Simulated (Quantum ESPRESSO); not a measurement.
# GaP (F-43m): converging a phonon run, part 5 of 7

Which settings are enough for the phonons of GaP (F-43m)?

Quantum ESPRESSO 7.5; DFT LDA, scalar-relativistic, plane waves, PseudoDojo norm-conserving pseudopotentials.

So far. Step 19 (The series together: ecutwfc): The loosest runs are far off; in its optical modes the run next to the reference lies 0.02 cm⁻¹ from it. Step 30 (Zone-centre response, k mesh 12×12×12): The highest optical mode without the LO-TO term lies at 365.2 cm⁻¹, -0.1 from the run before. The relaxed cell has a = 5.387 Å (conventional setting).

## (31) Ground state, k mesh 16×16×16

Contents of scf.in:

```
&control
   calculation = 'scf'
   prefix = 'x'
   outdir = './tmp'
   pseudo_dir = './pseudo'
   tprnfor = .true.
   tstress = .true.
/
&system
   ibrav = 2
   celldm(1) = 10.18058646
   nat = 2
   ntyp = 2
   ecutwfc = 80.0
   occupations = 'fixed'
   nbnd = 11
/
&electrons
   conv_thr = 1.0d-12
   mixing_beta = 0.7
   electron_maxstep = 100
/
ATOMIC_SPECIES
 Ga     69.7230  Ga.upf
 P      30.9738  P.upf
ATOMIC_POSITIONS crystal
 Ga     0.000000000   0.000000000   0.000000000
 P      0.250000000   0.250000000   0.250000000
K_POINTS automatic
 16 16 16 0 0 0
```

Launch:

```
$ OMP_NUM_THREADS=1 mpirun -n 8 pw.x -nk 8 -in scf.in > scf.out
```

The program printed:

```text
[banners, grids, parts of the stress and lines that vanish by symmetry left out]
[banner, memory and clock lines left out]
Program PWSCF v.7.5

[...]
kinetic-energy cutoff     =      80.0000  Ry
     charge density cutoff     =     320.0000  Ry
     scf convergence threshold =      1.0E-12
[...]
Exchange-correlation= SLA  PW   NOGX NOGC
                           (   1   4   0   0   0   0   0)
[...]
24 Sym. Ops. (no inversion) found
[...]
number of k points=   145
[...]
End of self-consistent calculation
[...]
highest occupied, lowest unoccupied level (ev):     7.8244    9.2157
!    total energy              =    -166.69888302 Ry
[...]
convergence has been achieved in  11 iterations
[...]
atom    1 type  1   force =     0.00000000    0.00000000    0.00000000
     atom    2 type  2   force =     0.00000000    0.00000000    0.00000000
     Total force =     0.000000     Total SCF correction =     0.000000
[...]
total   stress  (Ry/bohr**3)                   (kbar)     P=       -0.17
[...]
XML data file, charge density, pseudopotentials, collected wavefunctions
```

It took 26 s on 8 MPI ranks of Intel Xeon at 2.70GHz, shared host; 3.4 min of CPU time.

## (32) Zone-centre response, k mesh 16×16×16

It starts from a fresh copy of the ground state of step 31.

Contents of ph.in:

```
phonons
&inputph
   prefix = 'x'
   outdir = './tmp'
   fildyn = 's.dyn'
   tr2_ph = 1.0d-18
   epsil = .true.
/
0.000000000000 0.000000000000 0.000000000000
```

Launch:

```
$ OMP_NUM_THREADS=1 mpirun -n 8 ph.x -nk 8 -in ph.in > ph.out
```

The program printed:

```text
[banners, grids, parts of the stress and lines that vanish by symmetry left out]
[banner, memory and clock lines left out]
Program PHONON v.7.5

[...]
Exchange-correlation= PW
                           (   1   4   0   0   0   0   0)
[...]
kinetic-energy cut-off    =      80.0000  Ry
     charge density cut-off    =     320.0000  Ry
     convergence threshold     =      1.0E-18
[...]
Exchange-correlation= PW
                           (   1   4   0   0   0   0   0)
[...]
q = (   0.0000000   0.0000000   0.0000000 )
     25 Sym.Ops. (with q -> -q+G )
     G cutoff =  840.1094  (  25605 G-vectors)     FFT grid: ( 45, 45, 45)
     number of k points=   145
[...]
Mode symmetry, T_d (-43m)  point group:
[...]
Dielectric constant
[...]
End of electric fields calculation
          Dielectric constant in cartesian axis
          (      10.690957798       0.000000000       0.000000000 )
[...]
Ey  (        0.00000        2.04583       -0.00000 )
      Ez  (        0.00000       -0.00000        2.04583 )
           atom    2  P     Mean Z*:       -2.04714
      Ex  (       -2.04714       -0.00000       -0.00000 )
      Ey  (       -0.00000       -2.04714       -0.00000 )
      Ez  (        0.00000       -0.00000       -2.04714 )
          Effective charges Sum: Mean:       -0.00132
[...]
Effective charges (d Force / dE) in cartesian axis with asr applied:
           atom    1  Ga    Mean Z*:        2.04649
[...]
atom    2  P     Mean Z*:       -2.04649
[...]
q = (    0.000000000   0.000000000   0.000000000 )
[...]
freq (    1) =       0.080502 [THz] =       2.685261 [cm-1]
     freq (    2) =       0.080502 [THz] =       2.685261 [cm-1]
     freq (    3) =       0.080502 [THz] =       2.685261 [cm-1]
     freq (    4) =      10.947248 [THz] =     365.160877 [cm-1]
     freq (    5) =      10.947248 [THz] =     365.160877 [cm-1]
     freq (    6) =      10.947248 [THz] =     365.160877 [cm-1]
[...]
Mode symmetry, T_d (-43m)  point group:
     freq (   1-   3) =          2.7  [cm-1]   --> T_2  G_15 P_4   I+R
     freq (   4-   6) =        365.2  [cm-1]   --> T_2  G_15 P_4   I+R
```

Wall time 9 min (8 MPI ranks).

The highest optical mode without the LO-TO term lies at 365.2 cm⁻¹, +0.0 from the run before.

## (33) The series together: k divisions

No sum rule. Series, by row:

```
k divisions (longest)  mode 1 (cm⁻¹)  mode 2 (cm⁻¹)  mode 3 (cm⁻¹)  mode 4 (cm⁻¹)  mode 5 (cm⁻¹)  mode 6 (cm⁻¹)  mean ε∞  pressure (GPa)  CPU time (s)
                    2           2.38           2.38           2.38          381.6          381.6          381.6    63.97            7.28         268.9
                    3           1.49           1.49           1.49          371.8          371.8          371.8    30.93            1.64           277
                    4           1.89           1.89           1.89          367.8          367.8          367.8    20.27            0.43         460.2
                    6           1.97           1.97           1.97          365.6          365.6          365.6    13.44            0.01         714.4
                    8           3.29           3.29           3.29          365.3          365.3          365.3    11.59           -0.02          1005
                   12           -2.3           -2.3           -2.3          365.2          365.2          365.2    10.79           -0.02          2296
                   16           2.69           2.69           2.69          365.2          365.2          365.2    10.69           -0.02          4528
```

Shifts of the modes along the series. Table of frequency less that of the tightest run, optical mode 1 by k divisions:

```
k divisions  frequency less that of the tightest run, optical mode 1 (cm⁻¹)
       2.00                                                            16.4
       3.00                                                             6.6
       4.00                                                            2.68
       6.00                                                            0.48
       8.00                                                            0.12
      12.00                                                               0
      16.00                                                               0
```

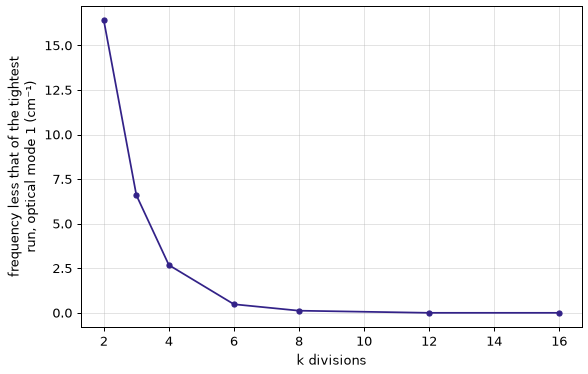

Frequency less that of the tightest run, optical mode 1 against k divisions.

The optical modes lie up to 16.4 cm⁻¹ from the reference run of the series, and 0.00 cm⁻¹ in the run next to it. These are the frequencies of ph.x before the sum rule.

## (34) Self-consistent run for the response, ecutrho 320 Ry

scf.in, as its differences from that of step 31:

```diff
@@ -29,2 +29,2 @@
 K_POINTS automatic
- 16 16 16 0 0 0
+ 12 12 12 0 0 0
```

Launch:

```
$ OMP_NUM_THREADS=1 mpirun -n 8 pw.x -nk 8 -in scf.in > scf.out
```

The program printed:

```text
[banners, grids, parts of the stress and lines that vanish by symmetry left out]
[banner, memory and clock lines left out]
Program PWSCF v.7.5

[...]
kinetic-energy cutoff     =      80.0000  Ry
     charge density cutoff     =     320.0000  Ry
     scf convergence threshold =      1.0E-12
[...]
Exchange-correlation= SLA  PW   NOGX NOGC
                           (   1   4   0   0   0   0   0)
[...]
24 Sym. Ops. (no inversion) found
[...]
number of k points=    72
[...]
End of self-consistent calculation
[...]
highest occupied, lowest unoccupied level (ev):     7.8245    9.2173
!    total energy              =    -166.69887523 Ry
[...]
convergence has been achieved in   9 iterations
[...]
atom    1 type  1   force =     0.00000000   -0.00000000    0.00000000
     atom    2 type  2   force =     0.00000000   -0.00000000    0.00000000
     Total force =     0.000000     Total SCF correction =     0.000000
[...]
total   stress  (Ry/bohr**3)                   (kbar)     P=       -0.19
[...]
XML data file, charge density, pseudopotentials, collected wavefunctions
```

Wall time 12 s (8 MPI ranks); 90 s of CPU time.

## (35) Linear response at Γ, ecutrho 320 Ry

The density cutoff sets the real-space grid. Four times the wave cutoff is exact for the density of norm-conserving files; finer grids help exchange and correlation, core corrections and augmentation charges.

It starts from a fresh copy of the ground state of step 34.

ph.in is that of step 32.

Launch:

```
$ OMP_NUM_THREADS=1 mpirun -n 8 ph.x -nk 8 -in ph.in > ph.out
```

The program printed:

```text
[banners, grids, parts of the stress and lines that vanish by symmetry left out]
[banner, memory and clock lines left out]
Program PHONON v.7.5

[...]
Exchange-correlation= PW
                           (   1   4   0   0   0   0   0)
[...]
kinetic-energy cut-off    =      80.0000  Ry
     charge density cut-off    =     320.0000  Ry
     convergence threshold     =      1.0E-18
[...]
Exchange-correlation= PW
                           (   1   4   0   0   0   0   0)
[...]
q = (   0.0000000   0.0000000   0.0000000 )
     25 Sym.Ops. (with q -> -q+G )
     G cutoff =  840.1094  (  25605 G-vectors)     FFT grid: ( 45, 45, 45)
     number of k points=    72
[...]
Mode symmetry, T_d (-43m)  point group:
[...]
Dielectric constant
[...]
End of electric fields calculation
          Dielectric constant in cartesian axis
          (      10.790166751       0.000000000      -0.000000000 )
          (       0.000000000      10.790166751      -0.000000000 )
          (       0.000000000       0.000000000      10.790166751 )
          Effective charges (d Force / dE) in cartesian axis without acoustic sum rule applied (asr)
           atom    1  Ga    Mean Z*:        2.04569
      Ex  (        2.04569        0.00000        0.00000 )
      Ey  (        0.00000        2.04569       -0.00000 )
      Ez  (        0.00000       -0.00000        2.04569 )
           atom    2  P     Mean Z*:       -2.05630
      Ex  (       -2.05630       -0.00000        0.00000 )
      Ey  (       -0.00000       -2.05630       -0.00000 )
      Ez  (        0.00000       -0.00000       -2.05630 )
          Effective charges Sum: Mean:       -0.01061
[...]
Effective charges (d Force / dE) in cartesian axis with asr applied:
           atom    1  Ga    Mean Z*:        2.05099
[...]
atom    2  P     Mean Z*:       -2.05099
[...]
Representation #   1 modes #   1   2   3
[...]
End of self-consistent calculation
     Convergence has been achieved
     Representation #   2 modes #   4   5   6
[...]
iter #   1   av.it.:  11.7
      thresh= 1.000E-02 alpha_mix =  0.700 |ddv_scf|^2 =  3.171E-06
```

Elapsed: 3.4 min, on 8 MPI ranks.

The run was cut off at its time limit.

## (36) Ground state, ecutrho 480 Ry

scf.in, as its differences from that of step 34:

```diff
@@ -14,2 +14,3 @@
    ecutwfc = 80.0
+   ecutrho = 480.0
    occupations = 'fixed'
```

Launch:

```
$ OMP_NUM_THREADS=1 mpirun -n 8 pw.x -nk 8 -in scf.in > scf.out
```

The program printed:

```text
[banners, grids, parts of the stress and lines that vanish by symmetry left out]
[banner, memory and clock lines left out]
Program PWSCF v.7.5

[...]
kinetic-energy cutoff     =      80.0000  Ry
     charge density cutoff     =     480.0000  Ry
     scf convergence threshold =      1.0E-12
[...]
Exchange-correlation= SLA  PW   NOGX NOGC
                           (   1   4   0   0   0   0   0)
[...]
24 Sym. Ops. (no inversion) found
[...]
number of k points=    72
[...]
End of self-consistent calculation
[...]
highest occupied, lowest unoccupied level (ev):     7.8245    9.2173
!    total energy              =    -166.69887523 Ry
[...]
convergence has been achieved in   9 iterations
[...]
atom    1 type  1   force =     0.00000000    0.00000000    0.00000000
     atom    2 type  2   force =     0.00000000    0.00000000    0.00000000
     Total force =     0.000000     Total SCF correction =     0.000000
[...]
total   stress  (Ry/bohr**3)                   (kbar)     P=       -0.19
[...]
XML data file, charge density, pseudopotentials, collected wavefunctions
```

Run time: 12 s. Hardware: 8 MPI ranks; 95 s of CPU time.

## (37) Linear response at Γ, ecutrho 480 Ry

It starts from a fresh copy of the ground state of step 36.

ph.in is that of step 35.

Launch:

```
$ OMP_NUM_THREADS=1 mpirun -n 8 ph.x -nk 8 -in ph.in > ph.out
```

The program printed:

```text
[banners, grids, parts of the stress and lines that vanish by symmetry left out]
[banner, memory and clock lines left out]
Program PHONON v.7.5

[...]
Exchange-correlation= PW
                           (   1   4   0   0   0   0   0)
[...]
kinetic-energy cut-off    =      80.0000  Ry
     charge density cut-off    =     480.0000  Ry
     convergence threshold     =      1.0E-18
[...]
Exchange-correlation= PW
                           (   1   4   0   0   0   0   0)
[...]
q = (   0.0000000   0.0000000   0.0000000 )
     25 Sym.Ops. (with q -> -q+G )
     G cutoff = 1260.1641  (  47183 G-vectors)     FFT grid: ( 54, 54, 54)
     G cutoff =  840.1094  (  25605 G-vectors)  smooth grid: ( 45, 45, 45)
     number of k points=    72
[...]
Mode symmetry, T_d (-43m)  point group:
[...]
Dielectric constant
[...]
End of electric fields calculation
          Dielectric constant in cartesian axis
          (      10.790166752       0.000000000       0.000000000 )
          (      -0.000000000      10.790166752      -0.000000000 )
          (      -0.000000000       0.000000000      10.790166752 )
          Effective charges (d Force / dE) in cartesian axis without acoustic sum rule applied (asr)
           atom    1  Ga    Mean Z*:        2.04569
      Ex  (        2.04569       -0.00000       -0.00000 )
      Ey  (       -0.00000        2.04569       -0.00000 )
      Ez  (       -0.00000       -0.00000        2.04569 )
           atom    2  P     Mean Z*:       -2.05630
      Ex  (       -2.05630       -0.00000        0.00000 )
      Ey  (       -0.00000       -2.05630       -0.00000 )
      Ez  (        0.00000       -0.00000       -2.05630 )
          Effective charges Sum: Mean:       -0.01061
[...]
Effective charges (d Force / dE) in cartesian axis with asr applied:
           atom    1  Ga    Mean Z*:        2.05099
[...]
atom    2  P     Mean Z*:       -2.05099
[...]
Representation #   1 modes #   1   2   3
[...]
End of self-consistent calculation
     Convergence has been achieved
     Representation #   2 modes #   4   5   6
[...]
[... iterations left out ...]
      iter #   6   av.it.:  17.7
      thresh= 3.622E-08 alpha_mix =  0.700 |ddv_scf|^2 =  2.915E-15
```

Run time: 3.9 min. Hardware: 8 MPI ranks.

The run was cut off at its time limit.

## (38) Ground state, ecutrho 640 Ry

scf.in, as its differences from that of step 36:

```diff
@@ -14,3 +14,3 @@
    ecutwfc = 80.0
-   ecutrho = 480.0
+   ecutrho = 640.0
    occupations = 'fixed'
```

Launch:

```
$ OMP_NUM_THREADS=1 mpirun -n 8 pw.x -nk 8 -in scf.in > scf.out
```

The program printed:

```text
[banners, grids, parts of the stress and lines that vanish by symmetry left out]
[banner, memory and clock lines left out]
Program PWSCF v.7.5

[...]
kinetic-energy cutoff     =      80.0000  Ry
     charge density cutoff     =     640.0000  Ry
     scf convergence threshold =      1.0E-12
[...]
Exchange-correlation= SLA  PW   NOGX NOGC
                           (   1   4   0   0   0   0   0)
[...]
24 Sym. Ops. (no inversion) found
[...]
number of k points=    72
[...]
End of self-consistent calculation
[...]
highest occupied, lowest unoccupied level (ev):     7.8245    9.2173
!    total energy              =    -166.69887523 Ry
[...]
convergence has been achieved in   9 iterations
[...]
atom    1 type  1   force =     0.00000000   -0.00000000    0.00000000
     atom    2 type  2   force =    -0.00000000    0.00000000    0.00000000
     Total force =     0.000000     Total SCF correction =     0.000000
[...]
total   stress  (Ry/bohr**3)                   (kbar)     P=       -0.19
[...]
XML data file, charge density, pseudopotentials, collected wavefunctions
```

Elapsed: 11 s, on 8 MPI ranks; 86 s of CPU time.

## (39) Zone-centre response, ecutrho 640 Ry

It starts from a fresh copy of the ground state of step 38.

ph.in is that of step 37.

Launch:

```
$ OMP_NUM_THREADS=1 mpirun -n 8 ph.x -nk 8 -in ph.in > ph.out
```

The program printed:

```text
[banners, grids, parts of the stress and lines that vanish by symmetry left out]
[banner, memory and clock lines left out]
Program PHONON v.7.5

[...]
Exchange-correlation= PW
                           (   1   4   0   0   0   0   0)
[...]
kinetic-energy cut-off    =      80.0000  Ry
     charge density cut-off    =     640.0000  Ry
     convergence threshold     =      1.0E-18
[...]
Exchange-correlation= PW
                           (   1   4   0   0   0   0   0)
[...]
q = (   0.0000000   0.0000000   0.0000000 )
     25 Sym.Ops. (with q -> -q+G )
     G cutoff = 1680.2188  (  72017 G-vectors)     FFT grid: ( 60, 60, 60)
     G cutoff =  840.1094  (  25605 G-vectors)  smooth grid: ( 45, 45, 45)
     number of k points=    72
[...]
Mode symmetry, T_d (-43m)  point group:
[...]
Dielectric constant
[...]
End of electric fields calculation
          Dielectric constant in cartesian axis
[...]
Ey  (        0.00000        2.04569        0.00000 )
      Ez  (        0.00000        0.00000        2.04569 )
           atom    2  P     Mean Z*:       -2.05630
      Ex  (       -2.05630        0.00000       -0.00000 )
      Ey  (        0.00000       -2.05630        0.00000 )
      Ez  (       -0.00000        0.00000       -2.05630 )
          Effective charges Sum: Mean:       -0.01061
[...]
Effective charges (d Force / dE) in cartesian axis with asr applied:
           atom    1  Ga    Mean Z*:        2.05099
[...]
atom    2  P     Mean Z*:       -2.05099
[...]
q = (    0.000000000   0.000000000   0.000000000 )
[...]
freq (    1) =      -0.068982 [THz] =      -2.300984 [cm-1]
     freq (    2) =      -0.068982 [THz] =      -2.300984 [cm-1]
     freq (    3) =      -0.068982 [THz] =      -2.300984 [cm-1]
     freq (    4) =      10.947369 [THz] =     365.164914 [cm-1]
     freq (    5) =      10.947369 [THz] =     365.164914 [cm-1]
     freq (    6) =      10.947369 [THz] =     365.164914 [cm-1]
[...]
Mode symmetry, T_d (-43m)  point group:
     freq (   1-   3) =         -2.3  [cm-1]   --> T_2  G_15 P_4   I+R
     freq (   4-   6) =        365.2  [cm-1]   --> T_2  G_15 P_4   I+R
```

It took 3.9 min on 8 MPI ranks.

The highest optical mode without the LO-TO term lies at 365.2 cm⁻¹.

## (40) Ground state, ecutrho 800 Ry

scf.in, as its differences from that of step 38:

```diff
@@ -14,3 +14,3 @@
    ecutwfc = 80.0
-   ecutrho = 640.0
+   ecutrho = 800.0
    occupations = 'fixed'
```

Launch:

```
$ OMP_NUM_THREADS=1 mpirun -n 8 pw.x -nk 8 -in scf.in > scf.out
```

The program printed:

```text
[banners, grids, parts of the stress and lines that vanish by symmetry left out]
[banner, memory and clock lines left out]
Program PWSCF v.7.5

[...]
kinetic-energy cutoff     =      80.0000  Ry
     charge density cutoff     =     800.0000  Ry
     scf convergence threshold =      1.0E-12
[...]
Exchange-correlation= SLA  PW   NOGX NOGC
                           (   1   4   0   0   0   0   0)
[...]
24 Sym. Ops. (no inversion) found
[...]
number of k points=    72
[...]
End of self-consistent calculation
[...]
highest occupied, lowest unoccupied level (ev):     7.8245    9.2173
!    total energy              =    -166.69887523 Ry
[...]
convergence has been achieved in   9 iterations
[...]
atom    1 type  1   force =     0.00000000    0.00000000    0.00000000
     atom    2 type  2   force =    -0.00000000    0.00000000   -0.00000000
     Total force =     0.000000     Total SCF correction =     0.000000
[...]
total   stress  (Ry/bohr**3)                   (kbar)     P=       -0.19
[...]
XML data file, charge density, pseudopotentials, collected wavefunctions
```

It took 13 s on 8 MPI ranks; 1.7 min of CPU time.

(Continued in part 6 of 7.)

[Host names and launcher messages were left out of these logs when they were recorded.]

[Logs are printed without paths, hosts, clocks, repeated set-up lines and the standing remarks that a program may print on its own settings, such as how far it seeks lower states.]

[Hosts, paths, dates, database ids (printed as entryN), source tags and the programs' standing remarks are cut or masked in the printed files.]
